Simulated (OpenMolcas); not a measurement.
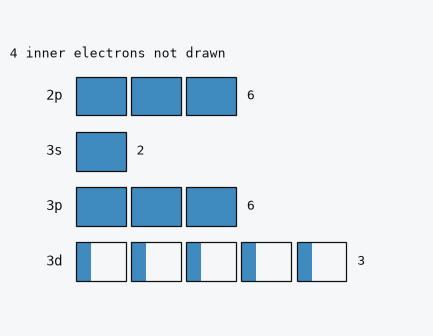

**Figure 1.** The outer shells of the leading configuration of the lowest level: a box for each of the 2l + 1 orbitals, shaded by the share of the shell that is filled, with the electron count at the right.

Multiconfigurational calculation, with input and output: V²⁺

System: V²⁺, among 4 point charges of −1 e at 1.83 Å, tetrahedron (Td), whose field is part of the energies.
Method: state-averaged CASSCF, active space 3 electrons in the shell 3d, basis ANO-RCC-VTZP, DKH2 scalar Hamiltonian, spin-orbit coupling by RASSI with atomic mean-field integrals (OpenMolcas).

**Input file**
```
&GATEWAY
Coord
1

V 0.0 0.0 0.0
Basis=ANO-RCC-VTZP
Group=NoSym
NoMove
AngMom=0.0 0.0 0.0
AMFI
XField
4 Angstrom 0
1.056551 1.056551 1.056551 -1.000000
1.056551 -1.056551 -1.056551 -1.000000
-1.056551 1.056551 -1.056551 -1.000000
-1.056551 -1.056551 1.056551 -1.000000
&SEWARD
&RASSCF
FileOrb=start.orb
Symmetry=1
Spin=4
nActEl=3 0 0
Inactive=9
Ras2=5
CIRoot=10 10 1
SDav=10
CIMx=300
Iter=120 100
PrWF=0.3
OrbListing=Nothing
MaxOrb=0
>>> COPY $Project.JobIph JOB001
&RASSCF
FileOrb=start.orb
Symmetry=1
Spin=2
nActEl=3 0 0
Inactive=9
Ras2=5
CIRoot=40 40 1
SDav=40
CIMx=300
Iter=120 100
PrWF=0.3
OrbListing=Nothing
MaxOrb=0
>>> COPY $Project.JobIph JOB002
&RASSI
NrOfJobIphs=2 10 40
1 2 3 4 5 6 7 8 9 10
1 2 3 4 5 6 7 8 9 10 11 12 13 14 15 16 17 18 19 20 21 22 23 24 25 26 27
28 29 30 31 32 33 34 35 36 37 38 39 40
IphNames
JOB001
JOB002
EJob
SpinOrbit
DIPRint=1.0
SOCoupling=1000.0
Subsets=2
Property=9
'ANGMOM' 1 'ANGMOM' 2 'ANGMOM' 3 'MLTPL  1' 1 'MLTPL  1' 2 'MLTPL  1' 3
'AMFI' 1 'AMFI' 2 'AMFI' 3
SOProperty=3
'ANGMOM' 1 'ANGMOM' 2 'ANGMOM' 3
```

The file start.orb holds starting orbitals from an earlier step. A driver script formed the levels outside the program, from RASSI's spin-orbit matrix and the active-space energies, averaged over the components of each term or state.

Command:
```bash
OMP_NUM_THREADS=1 MOLCAS_MEM=1689 MOLCAS_PROJECT=a pymolcas a.inp > a.log  # once for each step of the input, in one work folder
```

**The program's output (extracts)**
```
--- SEWARD ---
Basis set label: V.ANO-RCC...6S5P3D2F1G.

      Electronic valence basis set:
      ------------------
      Associated Effective Charge  23.000000 au
      Associated Actual Charge     23.000000 au
      Nuclear Model: Point charge

      Shell  nPrim  nBasis  Cartesian Spherical Contaminant
         s      21       6        X
         p      15       5        X
         d      10       3                 X
         f       6       2                 X
         g       4       1                 X
                  Relativistic Douglas-Kroll-Hess integrals:
                    - DKH order of Hamiltonian: 2
                    - DKH order of Properties : 0
                  Atomic mean-field integrals
--- RASSCF ---
Wave function specifications:
      -----------------------------

      Number of closed shell electrons          18
      Number of electrons in active shells       3
      Max number of holes in RAS1 space          0
      Max nr of electrons in RAS3 space          0
      Number of inactive orbitals                9
      Number of active orbitals                  5
      Number of secondary orbitals              45
      Spin quantum number                      1.5
      State symmetry                             1
Orbital specifications:
      -----------------------

      Symmetry species                           1
                                                 a
      Frozen orbitals                            0
      Inactive orbitals                          9
      Active orbitals                            5
      RAS1 orbitals                              0
      RAS2 orbitals                              5
      RAS3 orbitals                              0
      Secondary orbitals                        45
      Deleted orbitals                           0
      Number of basis functions                 59
      Number of CSFs                            10
      Number of root(s) required                10
      Iter CI   SX   CI       RASSCF       Energy    max ROT     max BLB   max BLB  Level Ln srch  Step   QN
          iter iter root      energy       change     param      element    value   shift minimum  type update
 Nr of preliminary CI iterations:   1
        1   1   13    0  -949.67726649    0.00E+00  -1.00E-01*   8  22 1 -1.23E-01*  0.49   0.00    SX    NO
        2   1   13    0  -949.72137003   -4.41E-02*  2.55E-02    6  17 1 -6.82E-02*  0.60   0.00    SX    NO
        3   1   11    0  -949.72613087   -4.76E-03* -1.27E-02    2  17 1 -8.17E-03*  0.58   0.00    SX    NO
        4   1   11    0  -949.72684701   -7.16E-04*  7.60E-03    7  21 1  5.49E-03*  0.59   0.00    SX    NO
        5   1   10    0  -949.72700328   -1.56E-04*  6.26E-03   10  20 1  1.81E-03*  0.59   1.84    LS   YES
        6   1   10    0  -949.72704470   -4.14E-05* -2.86E-03    9  23 1 -4.54E-03*  0.59   1.02    QN   YES
        7   1    9    0  -949.72706527   -2.06E-05*  8.04E-04   10  27 1 -4.80E-04*  0.59   1.06    QN   YES
        8   1    9    0  -949.72706746   -2.19E-06*  5.36E-04   10  27 1 -2.26E-04*  0.59   1.67    LS   YES
        9   1    9    0  -949.72706788   -4.19E-07*  7.50E-05    9  26 1 -1.68E-04*  0.59   1.00    QN   YES
       10   1    7    0  -949.72706794   -5.76E-08* -1.79E-05    9  26 1 -2.47E-05   0.59   1.19    QN   YES
       11   1    6    0  -949.72706794   -3.58E-09   7.15E-06    9  10 1 -4.60E-06   0.59   1.15    QN   YES
      Convergence after 11 iterations
       12   1    6    0  -949.72706794   -1.76E-10   7.15E-06    9  26 1  1.41E-06   0.59   1.15    QN   YES
      Natural orbitals and occupation numbers for root  1
      sym 1:   0.968759   0.031241   1.000000   0.031241   0.968759
      Natural orbitals and occupation numbers for root  2
      sym 1:   0.035280   0.035280   1.000000   0.964720   0.964720
      Natural orbitals and occupation numbers for root  3
      sym 1:   0.008687   0.991313   1.000000   0.008687   0.991313
::    RASSCF root number  1 Total energy:   -949.75224972
::    RASSCF root number  2 Total energy:   -949.75224972
::    RASSCF root number  3 Total energy:   -949.75224972
::    RASSCF root number  4 Total energy:   -949.74456388
::    RASSCF root number  5 Total energy:   -949.74456388
::    RASSCF root number  6 Total energy:   -949.74456388
::    RASSCF root number  7 Total energy:   -949.73552210
::    RASSCF root number  8 Total energy:   -949.68157216
::    RASSCF root number  9 Total energy:   -949.68157216
::    RASSCF root number 10 Total energy:   -949.68157216
--- RASSCF ---
Wave function specifications:
      -----------------------------

      Number of closed shell electrons          18
      Number of electrons in active shells       3
      Max number of holes in RAS1 space          0
      Max nr of electrons in RAS3 space          0
      Number of inactive orbitals                9
      Number of active orbitals                  5
      Number of secondary orbitals              45
      Spin quantum number                      0.5
      State symmetry                             1
Orbital specifications:
      -----------------------

      Symmetry species                           1
                                                 a
      Frozen orbitals                            0
      Inactive orbitals                          9
      Active orbitals                            5
      RAS1 orbitals                              0
      RAS2 orbitals                              5
      RAS3 orbitals                              0
      Secondary orbitals                        45
      Deleted orbitals                           0
      Number of basis functions                 59
      Number of CSFs                            40
      Number of root(s) required                40
      Iter CI   SX   CI       RASSCF       Energy    max ROT     max BLB   max BLB  Level Ln srch  Step   QN
          iter iter root      energy       change     param      element    value   shift minimum  type update
 Nr of preliminary CI iterations:   1
        1   1   12    0  -949.63281863    0.00E+00  -1.58E-02   14  31 1 -1.00E-02*  0.58   0.00    SX    NO
        2   1   11    0  -949.63395395   -1.14E-03*  4.23E-03    7  22 1 -1.06E-02*  0.57   0.00    SX    NO
        3   1   11    0  -949.63416513   -2.11E-04*  3.11E-03    7  22 1 -1.99E-03*  0.57   0.00    SX    NO
        4   1   10    0  -949.63421511   -5.00E-05*  1.98E-03    7  22 1 -1.69E-03*  0.57   0.00    SX    NO
        5   1   10    0  -949.63422946   -1.44E-05*  2.44E-03    7  22 1 -6.01E-04*  0.57   2.25    LS   YES
        6   1    9    0  -949.63423586   -6.40E-06*  6.71E-04    6  17 1 -7.56E-04*  0.56   1.01    QN   YES
        7   1    9    0  -949.63423687   -1.01E-06*  5.11E-04   14  31 1  1.39E-04*  0.56   1.36    QN   YES
        8   1    7    0  -949.63423719   -3.26E-07* -8.75E-05    6  17 1  5.66E-05   0.56   1.18    QN   YES
        9   1    6    0  -949.63423721   -1.30E-08* -8.93E-06    6  17 1  9.46E-06   0.56   1.06    QN   YES
       10   1    5    0  -949.63423721   -2.91E-10   4.75E-06   10  27 1 -1.93E-06   0.56   1.44    QN   YES
      Convergence after 10 iterations
       11   1    5    0  -949.63423721   -5.42E-11   4.75E-06    7  25 1 -9.14E-07   0.56   1.44    QN   YES
      Natural orbitals and occupation numbers for root  1
      sym 1:   1.561142   0.140243   0.196728   0.215293   0.886594
      Natural orbitals and occupation numbers for root  2
      sym 1:   0.886594   0.227933   0.171448   0.152883   1.561142
      Natural orbitals and occupation numbers for root  3
      sym 1:   0.702393   0.526343   0.499933   0.369703   0.901627
::    RASSCF root number  1 Total energy:   -949.68730727
::    RASSCF root number  2 Total energy:   -949.68730727
::    RASSCF root number  3 Total energy:   -949.68354389
::    RASSCF root number  4 Total energy:   -949.68354389
::    RASSCF root number  5 Total energy:   -949.68354389
::    RASSCF root number  6 Total energy:   -949.68247821
::    RASSCF root number  7 Total energy:   -949.68247821
::    RASSCF root number  8 Total energy:   -949.68247821
::    RASSCF root number  9 Total energy:   -949.67969145
::    RASSCF root number 10 Total energy:   -949.66385464
::    RASSCF root number 11 Total energy:   -949.66385464
::    RASSCF root number 12 Total energy:   -949.66385464
::    RASSCF root number 13 Total energy:   -949.66059466
::    RASSCF root number 14 Total energy:   -949.66059466
::    RASSCF root number 15 Total energy:   -949.66059466
::    RASSCF root number 16 Total energy:   -949.66048464
::    RASSCF root number 17 Total energy:   -949.66048464
::    RASSCF root number 18 Total energy:   -949.66048464
::    RASSCF root number 19 Total energy:   -949.65792215
::    RASSCF root number 20 Total energy:   -949.65792215
::    RASSCF root number 21 Total energy:   -949.65327291
::    RASSCF root number 22 Total energy:   -949.65327291
::    RASSCF root number 23 Total energy:   -949.65327291
::    RASSCF root number 24 Total energy:   -949.65058761
::    RASSCF root number 25 Total energy:   -949.65058761
::    RASSCF root number 26 Total energy:   -949.64837164
::    RASSCF root number 27 Total energy:   -949.64837164
::    RASSCF root number 28 Total energy:   -949.64837164
::    RASSCF root number 29 Total energy:   -949.59778384
::    RASSCF root number 30 Total energy:   -949.59778384
--- RASSI ---
SPIN-FREE ENERGIES:
  (Shifted by EMIN (a.u.) =       -949.7522497205)

 SF State       Relative EMIN(au)   Rel lowest level(eV)    D:o, cm**(-1)      L_eff

     1             0.0000000000        0.0000000000              0.0000         3.0
     2             0.0000000000        0.0000000000              0.0000         3.0
     3             0.0000000000        0.0000000000              0.0000         3.0
     4             0.0076858374        0.2091422907           1686.8463         3.0
     5             0.0076858374        0.2091422907           1686.8463         3.0
     6             0.0076858374        0.2091422907           1686.8463         3.0
     7             0.0167276245        0.4551818519           3671.2892         3.0
    11             0.0649424551        1.7671742300          14253.2214         4.0
    12             0.0649424551        1.7671742300          14253.2214         4.0
    13             0.0687058331        1.8695809610          15079.1874         3.9
    14             0.0687058331        1.8695809610          15079.1874         3.9
    15             0.0687058331        1.8695809610          15079.1874         3.9
    16             0.0697715080        1.8985794536          15313.0760         4.1
    17             0.0697715080        1.8985794536          15313.0760         4.1
    18             0.0697715080        1.8985794536          15313.0760         4.1
    10             0.0706775571        1.9232343052          15511.9308         1.0
     8             0.0706775571        1.9232343052          15511.9308         1.0
     9             0.0706775571        1.9232343052          15511.9308         1.0
    19             0.0725582750        1.9744112466          15924.7007         3.9
    20             0.0883950763        2.4053525647          19400.4768         2.9
    21             0.0883950763        2.4053525647          19400.4768         2.9
    22             0.0883950763        2.4053525647          19400.4768         2.9
    23             0.0916550583        2.4940611922          20115.9601         4.5
    24             0.0916550583        2.4940611922          20115.9601         4.5
    25             0.0916550583        2.4940611922          20115.9601         4.5
    26             0.0917650794        2.4970550185          20140.1070         4.8
    27             0.0917650794        2.4970550185          20140.1070         4.8
    28             0.0917650794        2.4970550185          20140.1070         4.8
    29             0.0943275667        2.5667838508          20702.5079         4.8
    30             0.0943275667        2.5667838508          20702.5079         4.8
    31             0.0989768108        2.6932962274          21722.8991         4.0
    32             0.0989768108        2.6932962274          21722.8991         4.0
    33             0.0989768108        2.6932962274          21722.8991         4.0
    34             0.1016621125        2.7663670088          22312.2547         2.3
    35             0.1016621125        2.7663670088          22312.2547         2.3
    36             0.1038780846        2.8266666833          22798.6043         2.8
    37             0.1038780846        2.8266666833          22798.6043         2.8
    38             0.1038780846        2.8266666833          22798.6043         2.8
    39             0.1544658816        4.2032307653          33901.3424         3.0
    40             0.1544658816        4.2032307653          33901.3424         3.0
Eigenvalues of complex Hamiltonian:
   -----------------------------------
  (Shifted by EMIN (a.u.) =       -949.7522497205)

 SO State       Relative EMIN(au)   Rel lowest level(eV)    D:o, cm**(-1)     J-value

     1            -0.0007541356        0.0000000000              0.0000         2.0
     2            -0.0007541356        0.0000000000              0.0000         2.1
     3            -0.0007541356        0.0000000000              0.0000         2.0
     4            -0.0007541356        0.0000000000              0.0000         2.0
     5            -0.0006275580        0.0034443504             27.7806         2.2
     6            -0.0006275580        0.0034443504             27.7806         2.2
     7             0.0002973094        0.0286112747            230.7655         2.9
     8             0.0002973094        0.0286112747            230.7655         2.8
     9             0.0002973094        0.0286112747            230.7655         2.9
    10             0.0002973094        0.0286112747            230.7655         3.0
    11             0.0009396517        0.0460902995            371.7433         3.4
    12             0.0009396517        0.0460902995            371.7433         3.4
    13             0.0073742010        0.2211833065           1783.9637         2.5
    14             0.0073742010        0.2211833065           1783.9637         2.5
    15             0.0074923538        0.2243984085           1809.8952         2.5
    16             0.0074923538        0.2243984085           1809.8952         2.5
    17             0.0074923538        0.2243984085           1809.8952         2.7
    18             0.0074923538        0.2243984085           1809.8952         2.7
    19             0.0078992384        0.2354703013           1899.1961         3.0
    20             0.0078992384        0.2354703013           1899.1961         3.0
    21             0.0080066221        0.2383923608           1922.7641         3.4
    22             0.0080066221        0.2383923608           1922.7641         3.4
    23             0.0080066221        0.2383923608           1922.7641         2.8
    24             0.0080066221        0.2383923608           1922.7641         2.8
    25             0.0168240892        0.4783278632           3857.9744         2.7
    26             0.0168240892        0.4783278632           3857.9744         3.1
    27             0.0168240892        0.4783278632           3857.9744         3.1
    28             0.0168240892        0.4783278632           3857.9744         2.7
    29             0.0648313381        1.7846716571          14394.3477         2.9
    30             0.0648313381        1.7846716571          14394.3477         2.9
    31             0.0648313381        1.7846716571          14394.3477         3.4
    32             0.0648313381        1.7846716571          14394.3477         3.4
    33             0.0681274452        1.8743633007          15117.7596         2.7
    34             0.0681274452        1.8743633007          15117.7596         2.7
    35             0.0688972385        1.8953104422          15286.7096         3.6
    36             0.0688972385        1.8953104422          15286.7096         3.6
    37             0.0688972385        1.8953104422          15286.7096         3.2
    38             0.0688972385        1.8953104422          15286.7096         3.2
    39             0.0693609893        1.9079297434          15388.4912         3.2
    40             0.0693609893        1.9079297434          15388.4912         3.2
    41             0.0699696230        1.9244915108          15522.0708         0.4
Weights of the five most important spin-orbit-free states for each spin-orbit state.

 SO State  Total energy (au)           Spin-free states, spin, and weights
 -------------------------------------------------------------------------------------------------------
    1        -0.000754       2 1.5  0.4211    1 1.5  0.2855    3 1.5  0.2767    6 1.5  0.0074    4 1.5  0.0050
    2        -0.000754       3 1.5  0.3685    1 1.5  0.3598    2 1.5  0.2550    5 1.5  0.0078    4 1.5  0.0050
    3        -0.000754       3 1.5  0.3756    1 1.5  0.3155    2 1.5  0.2921    5 1.5  0.0062    6 1.5  0.0053
    4        -0.000754       1 1.5  0.3502    2 1.5  0.3428    3 1.5  0.2903    4 1.5  0.0070    6 1.5  0.0055
    5        -0.000628       2 1.5  0.3322    1 1.5  0.3322    3 1.5  0.3322    5 1.5  0.0011    6 1.5  0.0011
    6        -0.000628       3 1.5  0.3322    2 1.5  0.3322    1 1.5  0.3322    4 1.5  0.0011    5 1.5  0.0011
    7         0.000297       3 1.5  0.5510    2 1.5  0.3204    1 1.5  0.1177    6 1.5  0.0037    4 1.5  0.0036
    8         0.000297       2 1.5  0.5187    1 1.5  0.3810    3 1.5  0.0894    6 1.5  0.0037    5 1.5  0.0035
    9         0.000297       3 1.5  0.5631    1 1.5  0.2737    2 1.5  0.1523    4 1.5  0.0036    6 1.5  0.0036
   10         0.000297       1 1.5  0.5464    2 1.5  0.3273    3 1.5  0.1153    5 1.5  0.0037    4 1.5  0.0037
   11         0.000940       3 1.5  0.3319    1 1.5  0.3319    2 1.5  0.3319    6 1.5  0.0013    5 1.5  0.0013
   12         0.000940       1 1.5  0.3319    3 1.5  0.3319    2 1.5  0.3319    6 1.5  0.0013    4 1.5  0.0013
```

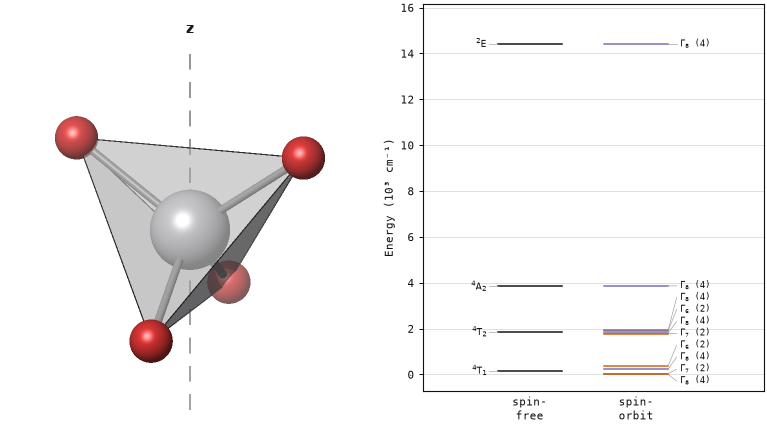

**Figure 2.** V²⁺ (3d³) among 4 point charges of −1 e at 1.83 Å, arranged as: tetrahedron (Td), with its levels. Labels give the representation in O, Td, D4 or D3 as the site allows (double group for half-integer spin) where it could be assigned and, in brackets, the degeneracy; spin-free states, where drawn, share the zero of the spin-orbit levels. The ground level is Γ₈, 4-fold degenerate, 100 % from states of spin multiplicity 4. The next level lies at 28 cm⁻¹ (Γ₇). The lowest spin-free state is ⁴T₁, from the free-ion F term; of the same spin there follow at 1,690 cm⁻¹ (⁴T₂) and 3,670 cm⁻¹ (⁴A₂) above it.

**Key numbers**

```tsv
quantity	value
outcome	converged
energy of the lowest spin-free term	−949.75225 hartree
energy of the lowest spin-orbit level	−949.75300 hartree
largest spread among components of a term	0.0 cm⁻¹
hardware	1 thread of Arm Neoverse V2, 24 GiB of memory available, shared host
wall time	11 s
```

**Notes**

Without dynamic correlation the splittings between terms come out too large, often by 20 to 50 %. Limits: point charges lack covalency, field too small at true ligand charges.
